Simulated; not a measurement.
# Levels of theory for the phonons of WC (Fm-3m), part 2 of 2

Which level is worth its cost for the vibrations of WC (Fm-3m)?

DFT PBEsol, scalar-relativistic, plane waves, PAW (the session's first sound run).

So far, highest frequency on the path or at a solved wavevector (cm⁻¹): step 5 (phonons at this level, level PBEsol, PAW) 690. The relaxed cell has a = 4.345 Å (conventional setting).

### Step 6. Relaxation at the next level

LDA is the simplest rung. It overbinds, so a smaller cell is to be expected. The cell is relaxed at this level first, starting from the base cell; the level goes from PBEsol, PAW to LDA, PAW.

This step: DFT LDA, scalar-relativistic, plane waves, PAW.

The input, input.yaml:

```yaml
crystal:
  lattice:
    - [0.0, 2.1726322117, 2.1726322117]
    - [2.1726322117, 0.0, 2.1726322117]
    - [2.1726322117, 2.1726322117, 0.0]
  atoms:
    - { symbol: W, position: [0.0, 0.0, 0.0] }
    - { symbol: C, position: [0.5, 0.5, 0.5] }
kpoints:
  mp_grid: { grid: [16, 16, 16] }
hamiltonian:
  xc: lda
scf:
  occupations: { method: methfessel_paxton, width: 0.15 }
output:
  forces: true
  stress: true
  eigenvalues: true
relax:
  adjacent_minimum: "off"
  f_tol: 0.001
  max_steps: 60
  cell: { stress_tol: 0.01 }
```

Command:

```sh
dft run input.yaml --threads 4 --pin off --max-ram 7168MiB --backend cpu --events-out ev --progress --plain --runs-dir out
```

Numbers of over 12 decimals in the logs are rounded to 6 here.

Log:

```text
[...]
Crystal: 2 atoms, lattice volume = 20.511 Å³
Basis set: ecut = 420 eV, 411 PW (Γ)
Bands: 13, of which v1, the nominal top of the filled ones, is band 9 counted from 1 (8 counted from 0)
Symmetry: 48 space group operations
[...]
k-points: 145 of 4096
[...]
k-point 144: bands = [... 5 lower, 15.9524, 16.2814, 16.2814, 23.0074, 23.0074, 24.9278, 26.1988, 27.8489, ... 4 higher]
--- Relaxed structure (5 steps of the walk, 5 accepted, 2 SCFs on fresh bases) ---
[...]
cell:  # Å, volume = 20.1899 Å³
    - [0, 2.161231, 2.161231]
    - [2.161231, 0, 2.161231]
    - [2.161231, 2.161231, 0]
  atoms:
    - { symbol: W, position: [0, 0, 0] }
    - { symbol: C, position: [0.5, 0.5, 0.5] }
[key lines of the parts left out:]
SCF converged after 4 iterations
Free energy (F): -10372.435597 eV
Fermi energy:    22.536636 eV
P = ⅓ Tr σ = -0.0000 GPa (-0.000 kbar)
```

It took 5.5 s on 4 threads of Arm Neoverse V2, shared host; peak memory 0.35 GiB; 20 s of CPU time.

Step by step:

```tsv
step	energy less that of the first step (eV)	largest force component (eV/Å)	pressure (GPa)	volume (Å³)
1	0.0000	0.0000	-6.19	20.51
2	-0.0062	0.0000	2.82	20.06
3	-0.0070	0.0000	-0.07	20.20
4	-0.0070	0.0000	0.00	20.19
5*	-0.0063	0.0000	-0.04	20.19
6	-0.0063	0.0000	0.00	20.19
7*	-0.0063	0.0000	0.00	20.19
```

Relaxation steps marked * repeat the geometry before them on a plane-wave basis chosen anew for their cell, so energy and pressure can jump there.

Forces are held to the 48 operations that the run works with; a distortion that breaks them can't arise in this run.

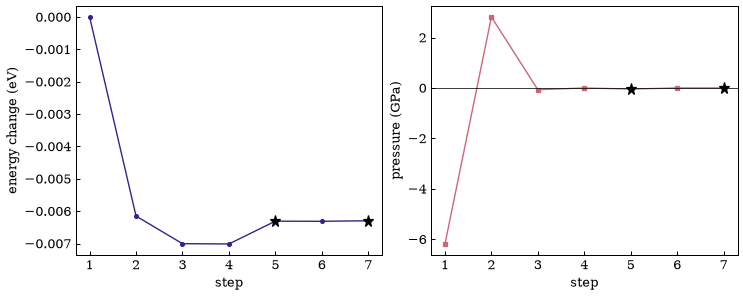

Energy and pressure along the relaxation. Stars mark steps on a basis chosen anew.

```tsv
conventional cell, symmetrised	before	after	change
a (Å)	4.345	4.322	-0.5 %
b (Å)	4.345	4.322	-0.5 %
c (Å)	4.345	4.322	-0.5 %
volume (Å³/atom)	10.26	10.09	-1.6 %
```

The relaxed structure:

```cif
data_structure
_symmetry_space_group_name_H-M 'P 1'
_symmetry_Int_Tables_number 1
_cell_length_a 3.0564
_cell_length_b 3.0564
_cell_length_c 3.0564
_cell_angle_alpha 60.000
_cell_angle_beta 60.000
_cell_angle_gamma 60.000
_cell_volume 20.19
loop_
_atom_site_label
_atom_site_type_symbol
_atom_site_fract_x
_atom_site_fract_y
_atom_site_fract_z
_atom_site_occupancy
W1 W 0.00000 0.00000 0.00000 1
C2 C 0.50000 0.50000 0.50000 1
```

Numbers from this step:

```
pressure        : -8.74e-6 GPa
volume per atom : 10.09 Å³
```

The volume is 10.09 Å³/atom, -1.6 % against the base level.

### Step 7. Phonons at this level, level LDA, PAW

Phonons at this level's own cell.

The input, input.yaml:

```yaml
crystal:
  lattice:
    - [0.0, 2.1612309207, 2.1612309207]
    - [2.1612309207, 0.0, 2.1612309207]
    - [2.1612309207, 2.1612309207, 0.0]
  atoms:
    - { symbol: W, position: [0.0, 0.0, 0.0] }
    - { symbol: C, position: [0.5, 0.5, 0.5] }
kpoints:
  mp_grid: { grid: [16, 16, 16] }
hamiltonian:
  xc: lda
scf:
  occupations: { method: methfessel_paxton, width: 0.15 }
output:
  eigenvalues: true
phonons:
  method: dfpt
  qmesh: [2, 2, 2]
  temperatures: { t_max: 1000, t_step: 50 }
  qpath:
    path:
      - [[0.0, 0.0, 0.0], [0.5, 0.0, 0.5], [0.625, 0.25, 0.625]]
      - [[0.375, 0.375, 0.75], [0.0, 0.0, 0.0], [0.5, 0.5, 0.5], [0.5, 0.25, 0.75], [0.5, 0.0, 0.5]]
    npoints: 10
```

Log:

```text
[...]
Crystal: 2 atoms, lattice volume = 20.190 Å³
Basis set: ecut = 420 eV, 411 PW (Γ), exchange–correlation on 48×48×48 points (8 copies of the dense FFT grid, shifted against one another)
Bands: 13, of which v1, the nominal top of the filled ones, is band 9 counted from 1 (8 counted from 0)
Symmetry: 48 space group operations
k-points: 145 of 4096
[...]
k-point 144: bands = [... 5 lower, 15.9524, 16.2814, 16.2814, 23.0074, 23.0074, 24.9278, 26.1988, 27.8489, ... 4 higher]
[...]
ASR residual: 6.339e-5 → 0.000e0 eV/Å²; symmetrization residual: 1.737e-7 eV/Å²
  ASR residual per site (eV/Å²): 6.34e-5 4.31e-5
  Γ frequencies (cm⁻¹): 0.00 0.00 0.00 421.80 421.80 421.80
--- Phonons (arbitrary-q DFPT): 3 irreducible q on the 2×2×2 mesh ---
[...]
interpolated dispersion: 62 rows × 6 modes
[...]
[key lines of the parts left out:]
SCF converged after 7 iterations
Free energy (F): -10372.435598 eV
Fermi energy:    22.536637 eV
```

Run time: 38 s. Hardware: 4 threads; peak memory 1.1 GiB; 2.4 min of CPU time.

This step gave:

| Quantity | Value |
| --- | --- |
| sum-rule residual before enforcement | 6.34e-5 eV/Å² |
| lowest frequency on the path | -156.2 cm⁻¹ |
| highest frequency on the path or at a solved wavevector | 700.4 cm⁻¹ |
| highest optical mode at the zone centre (no LO-TO term) | 421.8 cm⁻¹ |
| lowest optical zone-centre mode | 421.8 cm⁻¹ |
| lowest mode on the q mesh (acoustic modes at Γ apart) | -156.2 cm⁻¹ |

The highest optical mode at the zone centre (no LO-TO term) is 421.8 cm⁻¹, +8.8 cm⁻¹ against the base run, at a volume -1.6 % from the base. Acoustic zeros apart, the lowest mode solved is imaginary, 156.2i cm⁻¹, so the energy falls along it.

### Step 8. Outcome

| Item | Value |
| --- | --- |
| highest optical mode at the zone centre (no LO-TO term), PBEsol, PAW | 413 cm⁻¹ |
| highest optical mode at the zone centre (no LO-TO term), LDA, PAW | 422 cm⁻¹ |

What this shows: Across the rungs the highest optical mode at the zone centre (no LO-TO term) spans 413 cm⁻¹ (PBEsol, PAW) to 422 cm⁻¹ (LDA, PAW), a spread of 2.1 % of the base value, while the cell spans 10.09 (LDA, PAW) to 10.26 Å³/atom (PBEsol, PAW). The structure has imaginary modes at every level. The phonon runs cost from 2.4 min (LDA, PAW) to 2.4 min (PBEsol, PAW) of CPU time. With no gap, or one that is small against the smearing, the frequencies hang on the k mesh and the smearing, most of all near Kohn anomalies. Spin-orbit coupling is left out, which can matter for the heavy elements here. These are harmonic frequencies at zero temperature: anharmonic shifts, linewidths and thermal expansion are left out.

[Logs are printed without paths, hosts, clocks, repeated set-up lines and the standing remarks that a program may print on its own settings, such as how far it seeks lower states.]

[Hosts, paths, dates, database ids (printed as entryN), source tags and the programs' standing remarks are cut or masked in the printed files.]
